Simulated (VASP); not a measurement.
# FeS2 (Marcasite): the relaxed cell at several levels, part 2 of 3

Aim: relax FeS2 (Marcasite) at several levels and hold each cell against experiment. The start is a cell from a database of measured crystal structures.

VASP 6.6.1, plane waves and PAW; the level of theory is named at each step.

So far. Step 2 (Relaxation with PBE): It ends with a largest force of 0.002 eV/Å and a pressure of 0.03 GPa. The volume lies -0.3 % from that of the database's start, which holds the thermal and zero-point expansion of its experiment. The conventional cell has a = 4.438, b = 5.412 and c = 3.390 Å.

### Step 3. Relaxation with LDA

This step: LDA, spin-polarised from a ferromagnetic start; plane waves and PAW (Fe, S) (VASP 6.6.1).

LDA, the lowest rung, knows the local density alone.

The input, INCAR:

```
SYSTEM = FeS2
PREC = Accurate
ENCUT = 520
EDIFF = 1E-06
NELM = 100
ISMEAR = -1
SIGMA = 0.05
LREAL = .FALSE.
ALGO = Normal
GGA = CA
NBANDS = 33
ISPIN = 2
MAGMOM = 3 3 0 0 0 0
LASPH = .TRUE.
LMAXMIX = 4
LORBIT = 11
LWAVE = .FALSE.
LCHARG = .FALSE.
KPAR = 2
IBRION = 2
NSW = 60
ISIF = 3
EDIFFG = -0.01
```

The input, POSCAR:

```
FeS2
1.0
    4.4446000000      0.0000000000      0.0000000000
    0.0000000000      5.4246000000      0.0000000000
    0.0000000000      0.0000000000      3.3864000000
Fe S
2 4
Direct
    0.0000000000      0.0000000000      0.0000000000
    0.5000000000      0.5000000000      0.5000000000
    0.2004000000      0.3787000000      0.0000000000
    0.7996000000      0.6213000000      0.0000000000
    0.7004000000      0.1213000000      0.5000000000
    0.2996000000      0.8787000000      0.5000000000
```

The input, KPOINTS:

```
Automatic mesh
0
Gamma
6 5 8
0 0 0
```

Potentials, in the order of the species: Fe and S (PBE family, release 64).

Command:

```sh
$ mpirun -np 2 vasp_std
```

Log:

```text
[banner, memory and clock lines left out]
running    2 mpi-ranks, on    1 nodes
 distrk:  each k-point on    1 cores,    2 groups
 distr:  one band on    1 cores,    1 groups

 POSCAR found type information on POSCAR FeS
 POSCAR found :  2 types and       6 ions
|                                                                             |
|               ----> ADVICE to this user running VASP <----                  |
|                                                                             |
|     You enforced a specific xc type in the INCAR file but a different       |
|     [... a line on the potential file left out ...]
|     I HOPE YOU KNOW WHAT YOU ARE DOING!                                     |
|                                                                             |

 LDA part: xc-table for (Slater(with rela. corr.)+CA(PZ))
 , standard interpolation
 POSCAR, INCAR and KPOINTS ok, starting setup
 FFT: planning ... GRIDC
 FFT: planning ... GRID_SOFT
 FFT: planning ... GRID
 WAVECAR not read
 entering main loop
       N       E                     dE             d eps       ncg     rms          rms(c)
DAV:   1     0.324608485765E+03    0.32461E+03   -0.17298E+04  7944   0.127E+03
DAV:   2    -0.699806724785E+01   -0.33161E+03   -0.31032E+03  8098   0.307E+02
DAV:   3    -0.419722882880E+02   -0.34974E+02   -0.32795E+02  9865   0.109E+02
DAV:   4    -0.436434630925E+02   -0.16712E+01   -0.16528E+01  9956   0.246E+01
DAV:   5    -0.437127280686E+02   -0.69265E-01   -0.69195E-01 10999   0.490E+00    0.322E+01
DAV:   6    -0.567301984695E+02   -0.13017E+02   -0.57004E+01 10175   0.110E+02    0.388E+01
DAV:   7    -0.416118723643E+02    0.15118E+02   -0.36425E+01  9452   0.116E+02    0.923E+00
DAV:   8    -0.419741070859E+02   -0.36223E+00   -0.52419E+00  9909   0.104E+01    0.536E+00
DAV:   9    -0.418585934374E+02    0.11551E+00   -0.27065E-01 11745   0.600E+00    0.230E+00
DAV:  10    -0.418413566952E+02    0.17237E-01   -0.37018E-02 12560   0.190E+00    0.109E+00
DAV:  11    -0.418364632118E+02    0.48935E-02   -0.64747E-03 11358   0.625E-01    0.497E-01
DAV:  12    -0.418366679322E+02   -0.20472E-03   -0.81140E-04 11685   0.245E-01    0.208E-01
DAV:  13    -0.418366909319E+02   -0.23000E-04   -0.16171E-04 12265   0.108E-01    0.100E-01
DAV:  14    -0.418366869044E+02    0.40275E-05   -0.22322E-05 12127   0.345E-02    0.360E-02
DAV:  15    -0.418366875624E+02   -0.65796E-06   -0.19753E-06  6628   0.112E-02
   1 F= -.41836688E+02 E0= -.41836655E+02  d E =-.418367E+02  mag=     0.0005
 curvature:   0.00 expect dE= 0.000E+00 dE for cont linesearch  0.000E+00
 trial: gam= 0.00000 g(F)=  0.605E-01 g(S)=  0.641E+00 ort = 0.000E+00 (trialstep = 0.100E+01)
 search vector abs. value=  0.702E+00
 bond charge predicted
       N       E                     dE             d eps       ncg     rms          rms(c)
DAV:   1    -0.456608224776E+02   -0.38241E+01   -0.70742E+01  9615   0.858E+01    0.211E+01
DAV:   2    -0.490483461742E+02   -0.33875E+01   -0.31226E+01 10026   0.910E+01    0.223E+01
DAV:   3    -0.420725535511E+02    0.69758E+01   -0.19134E+01  9374   0.884E+01    0.638E+00
DAV:   4    -0.418840576876E+02    0.18850E+00   -0.38338E+00 10242   0.107E+01    0.304E+00
DAV:   5    -0.418437154836E+02    0.40342E-01   -0.13124E-01 12672   0.418E+00    0.190E+00
DAV:   6    -0.418395590640E+02    0.41564E-02   -0.17225E-02 12349   0.931E-01    0.745E-01
DAV:   7    -0.418342684766E+02    0.52906E-02   -0.86816E-03 11392   0.922E-01    0.215E-01
DAV:   8    -0.418340649849E+02    0.20349E-03   -0.12125E-03 12092   0.400E-01    0.182E-01
DAV:   9    -0.418341625999E+02   -0.97615E-04   -0.28070E-04 12498   0.105E-01    0.170E-01
DAV:  10    -0.418340582510E+02    0.10435E-03   -0.19566E-04 12181   0.157E-01    0.161E-02
DAV:  11    -0.418340612220E+02   -0.29710E-05   -0.32268E-05  9800   0.291E-02    0.134E-02
DAV:  12    -0.418340604948E+02    0.72719E-06   -0.64910E-07  5046   0.837E-03
   2 F= -.41834060E+02 E0= -.41834060E+02  d E =0.262707E-02  mag=     0.0000
[...]
3 F= -.42026482E+02 E0= -.42026476E+02  d E =-.189794E+00  mag=    -0.0000
[...]
4 F= -.42026498E+02 E0= -.42026493E+02  d E =-.189810E+00  mag=     0.0000
[...]
5 F= -.42041541E+02 E0= -.42041536E+02  d E =-.150435E-01  mag=     0.0000
[...]
6 F= -.42044143E+02 E0= -.42044138E+02  d E =-.176456E-01  mag=     0.0000
[...]
7 F= -.42044420E+02 E0= -.42044414E+02  d E =-.276654E-03  mag=     0.0000
[...]
8 F= -.42044472E+02 E0= -.42044466E+02  d E =-.328217E-03  mag=    -0.0000
 curvature:  -0.37 expect dE=-0.940E-04 dE for cont linesearch -0.761E-06
 trial: gam= 0.33798 g(F)=  0.382E-04 g(S)=  0.216E-03 ort =-0.427E-04 (trialstep = 0.963E+00)
 search vector abs. value=  0.327E-03
 bond charge predicted
       N       E                     dE             d eps       ncg     rms          rms(c)
DAV:   1    -0.420449669676E+02   -0.49507E-03   -0.16172E-02  9994   0.963E-01    0.205E-01
DAV:   2    -0.420455536548E+02   -0.58669E-03   -0.44227E-03 11030   0.107E+00    0.278E-01
DAV:   3    -0.420445966710E+02    0.95698E-03   -0.20495E-03 10036   0.799E-01    0.667E-02
DAV:   4    -0.420445510859E+02    0.45585E-04   -0.24335E-04 11323   0.107E-01    0.211E-02
DAV:   5    -0.420445482104E+02    0.28756E-05   -0.12510E-05 12191   0.361E-02    0.104E-02
DAV:   6    -0.420445476489E+02    0.56150E-06   -0.15679E-06  5688   0.870E-03
   9 F= -.42044548E+02 E0= -.42044542E+02  d E =-.759433E-04  mag=     0.0000
 trial-energy change:   -0.000076  1 .order   -0.000091   -0.000231    0.000049
 step:   0.7383(harm=  0.7938)  dis= 0.00042  next Energy=   -42.044554 (dE=-0.819E-04)
 reached required accuracy - stopping structural energy minimisation
```

The job ended after 7.9 min (2 MPI ranks of Intel Xeon Platinum 8488C (Sapphire Rapids), shared host; peak memory 0.69 GiB).

Parts of OUTCAR (step 3):

```text
 Found     60 irreducible k-points:

   NELECT =      40.0000    total number of electrons

 E-fermi :   8.7930

 spin component 1
 k-point     1 :       0.0000    0.0000    0.0000
  band No.  band energies     occupation
    ...
     16       6.9666      1.00000
     17       7.2246      1.00000
     18       7.3948      1.00000
     19       7.3995      1.00000
     20       7.7578      1.00000
     21       9.4021      0.00001
     22       9.8090      0.00000
     23      11.1618      0.00000
     24      11.5785      0.00000
     25      11.9222      0.00000
    ...

 k-point     2 :       0.1667    0.0000    0.0000
  band No.  band energies     occupation
    ...
     16       7.1140      1.00000
     17       7.1501      1.00000
     18       7.4161      1.00000
     19       7.5949      1.00000
     20       7.6638      1.00000
     21       9.7407      0.00000
     22       9.8728      0.00000
     23      10.7563      0.00000
     24      11.2316      0.00000
     25      11.4147      0.00000
    ...

 k-point     3 :       0.3333    0.0000    0.0000
  band No.  band energies     occupation
    ...
     16       7.2646      1.00000
     17       7.4605      1.00000
     18       7.4923      1.00000
     19       7.5444      1.00000
     20       8.2580      0.99998
     21      10.1079      0.00000
     22      10.2348      0.00000
     23      10.2445      0.00000
     24      10.3980      0.00000
     25      10.9216      0.00000
    ...

 k-point     4 :       0.5000    0.0000    0.0000
  band No.  band energies     occupation
    ...
     16       7.0894      1.00000
     17       7.5342      1.00000
     18       7.5342      1.00000
     19       8.1516      1.00000
     20       8.1516      1.00000
     21      10.2060      0.00000
     22      10.2060      0.00000
     23      10.2472      0.00000
     24      10.2472      0.00000
     25      11.2697      0.00000
    ...

  Total        0.0237797      0.0358220     -0.0243966      0.0000000      0.0000000      0.0000000
  in kB        0.4961189      0.7473606     -0.5089894      0.0000000      0.0000000      0.0000000
  external PRESSURE =       0.2448300 kB  Pullay stress =       0.0000000 kB

  energy-cutoff  :      520.00
  volume of cell :       76.79
      direct lattice vectors                 reciprocal lattice vectors
     4.346995248 -0.000000000  0.000000000     0.230043960 -0.000000000  0.000000000
     0.000000000  5.308594254  0.000000000     0.000000000  0.188373786  0.000000000
     0.000000000  0.000000000  3.327835335     0.000000000  0.000000000  0.300495637

 POSITION                                       TOTAL-FORCE (eV/Angst)
 -----------------------------------------------------------------------------------
      0.00000      0.00000      0.00000         0.000000      0.000000      0.000000
      2.17350      2.65430      1.66392         0.000000      0.000000      0.000000
      0.90125      1.98609      0.00000         0.005047     -0.000309      0.000000
      3.44574      3.32250      0.00000        -0.005047      0.000309      0.000000
      3.07475      0.66821      1.66392         0.005047      0.000309      0.000000
      1.27225      4.64039      1.66392        -0.005047     -0.000309      0.000000
 -----------------------------------------------------------------------------------
    total drift:                               -0.000000      0.000000      0.000000

  FREE ENERGIE OF THE ION-ELECTRON SYSTEM (eV)
  ---------------------------------------------------
  free  energy   TOTEN  =       -42.0445476489 eV

  energy  without entropy=      -42.0445368088  energy(sigma->0) =      -42.04454223

 total charge
# of ion       s       p       d       tot
------------------------------------------
    1        0.478   0.743   6.630   7.850
    2        0.478   0.743   6.630   7.850
    3        1.336   2.290   0.000   3.627
    4        1.336   2.290   0.000   3.627
    5        1.336   2.290   0.000   3.627
    6        1.336   2.290   0.000   3.627
--------------------------------------------------
tot          6.301  10.646  13.260  30.207

 magnetization (x)
# of ion       s       p       d       tot
------------------------------------------
    1        0.000   0.000   0.000   0.000
    2        0.000   0.000   0.000   0.000
    3        0.000  -0.000   0.000  -0.000
    4        0.000  -0.000   0.000  -0.000
    5        0.000  -0.000   0.000  -0.000
    6        0.000  -0.000   0.000  -0.000
--------------------------------------------------
tot          0.000  -0.000   0.000   0.000

[... 9 parts as in an earlier step ...]

[... 5 further parts left out ...]
```

CONTCAR:

```
FeS2
   1.00000000000000
     4.3469952484151220   -0.0000000000000000    0.0000000000000000
     0.0000000000000000    5.3085942538744355    0.0000000000000000
     0.0000000000000000    0.0000000000000000    3.3278353348093677
  Fe              S
     2     4
Direct
     0.0000000000000000    0.0000000000000000    0.0000000000000000
     0.5000000000000000    0.5000000000000000    0.5000000000000000
     0.2073276637101693    0.3741271935374255    0.0000000000000000
     0.7926723362898307    0.6258728064625745    0.0000000000000000
     0.7073276637101693    0.1258728064625745    0.5000000000000000
     0.2926723362898307    0.8741271935374255    0.5000000000000000
```

The PAW data sets were made with PBE, though LDA sets exist; this is a small mismatch.

The steps of the relaxation:

| step | energy less that of the first step (eV) | largest force (eV/Å) | pressure (GPa) | volume (Å³) |
| --- | --- | --- | --- | --- |
| 1 | 0.0000 | 0.5599 | -10.11 | 81.65 |
| 2 | 0.0026 | 0.1864 | 14.34 | 71.92 |
| 3 | -0.1898 | 0.3437 | 0.44 | 76.54 |
| 4 | -0.1898 | 0.3385 | 0.63 | 76.44 |
| 5 | -0.2049 | 0.1190 | 0.38 | 76.61 |
| 6 | -0.2075 | 0.0108 | 0.23 | 76.72 |
| 7 | -0.2077 | 0.0175 | -0.27 | 76.93 |
| 8 | -0.2078 | 0.0141 | -0.17 | 76.87 |
| 9 | -0.2079 | 0.0051 | 0.02 | 76.79 |

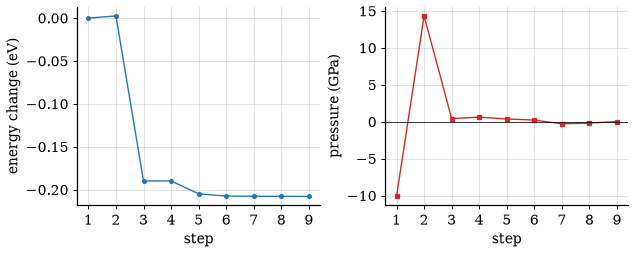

Energy and pressure along the relaxation.

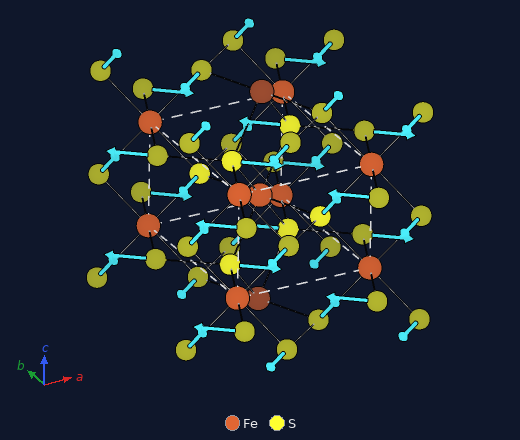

Displacements in the relaxation, exaggerated, measured against the changing cell; the longest in the cell stands for 0.04 Å. Some periodic images of atoms are drawn too.

| conventional cell, symmetrised | before | after | change |
| --- | --- | --- | --- |
| a (Å) | 4.445 | 4.347 | -2.2 % |
| b (Å) | 5.425 | 5.309 | -2.1 % |
| c (Å) | 3.386 | 3.328 | -1.7 % |
| volume (Å³/atom) | 13.61 | 12.80 | -5.9 % |

The atoms that moved most (Å, as changes of fractional coordinates times the final cell):

| atom | dx | dy | dz | length |
| --- | --- | --- | --- | --- |
| S5 | 0.030 | 0.024 | 0.000 | 0.039 |
| S3 | 0.030 | -0.024 | 0.000 | 0.039 |
| S4 | -0.030 | 0.024 | 0.000 | 0.039 |
| S6 | -0.030 | -0.024 | 0.000 | 0.039 |

The relaxed structure:

```
Fe S
1.0
     4.34700    0.00000    0.00000
     0.00000    5.30859    0.00000
     0.00000    0.00000    3.32784
Fe S
2 4
Direct
  0.00000 0.00000 0.00000
  0.50000 0.50000 0.50000
  0.20733 0.37413 0.00000
  0.79267 0.62587 0.00000
  0.70733 0.12587 0.50000
  0.29267 0.87413 0.50000
```

This step gave:

```
free energy (TOTEN)             : -42.04 eV
Fermi energy                    : 8.793 eV
pressure                        : 0.02448 GPa
least direct gap at k           : 0.3333, 0.2, 0.25
SCF cycles over all ionic steps : 76
gap on the k-mesh               : 0.9653 eV
least direct gap on the k-mesh  : 1.257 eV
```

It ends at 12.80 Å³/atom, -5.9 % from the start, with 0.02 GPa left. The conventional cell has a = 4.347, b = 5.309 and c = 3.328 Å.

### Step 4. Relaxation with PBE + D3(BJ)

This step: PBE with D3(BJ), spin-polarised from a ferromagnetic start; plane waves and PAW (Fe, S) (VASP 6.6.1).

A dispersion term adds the long-range attraction that semilocal functionals lack. D3 with Becke-Johnson damping keeps a finite attraction at short range.

Changes to INCAR since step 3:

```diff
@@ -9,3 +9,4 @@
 ALGO = Normal
-GGA = CA
+GGA = PE
+IVDW = 12
 NBANDS = 33
```

POSCAR is that of step 3.

KPOINTS is that of step 3.

Command:

```sh
$ mpirun -np 2 vasp_std
```

Log:

```text
[... set-up lines as in an earlier step ...]
 entering main loop
       N       E                     dE             d eps       ncg     rms          rms(c)
[... 17 cycles as in an earlier step ...]
   1 F= -.38481298E+02 E0= -.38481289E+02  d E =-.384813E+02  mag=     0.0000
[... from here on, the cycles between the ionic steps are left out ...]
   2 F= -.38498859E+02 E0= -.38498858E+02  d E =-.175609E-01  mag=     0.0000
   3 F= -.38536361E+02 E0= -.38536357E+02  d E =-.550623E-01  mag=    -0.0000
   4 F= -.38541326E+02 E0= -.38541322E+02  d E =-.496490E-02  mag=    -0.0000
   5 F= -.38542322E+02 E0= -.38542318E+02  d E =-.596122E-02  mag=     0.0000
   6 F= -.38542328E+02 E0= -.38542324E+02  d E =-.596692E-02  mag=     0.0000
   7 F= -.38542326E+02 E0= -.38542322E+02  d E =-.596494E-02  mag=     0.0000
   8 F= -.38542406E+02 E0= -.38542402E+02  d E =-.805582E-04  mag=    -0.0000
 trial-energy change:   -0.000081  1 .order   -0.000082   -0.000154   -0.000010
 step:   1.1194(harm=  1.1194)  dis= 0.00049  next Energy=   -38.542408 (dE=-0.824E-04)
 reached required accuracy - stopping structural energy minimisation
```

Elapsed: 6.5 min, on 2 MPI ranks; peak memory 0.76 GiB.

[end of part 2 of 3]

[Lines on the potential files, build, host, timing and source positions are cut from VASP's logs without a mark.]

[Logs are printed without paths, hosts, clocks, repeated set-up lines and the standing remarks that a program may print on its own settings, such as how far it seeks lower states.]

[Hosts, paths, dates, database ids (printed as entryN), source tags and the programs' standing remarks are cut or masked in the printed files.]

[A measured line is paired with the nearest computed mode of its activity, which favours agreement.]

[In band tables of VASP the shares of atoms and orbitals are scaled to a sum of 1 inside the atoms' spheres.]
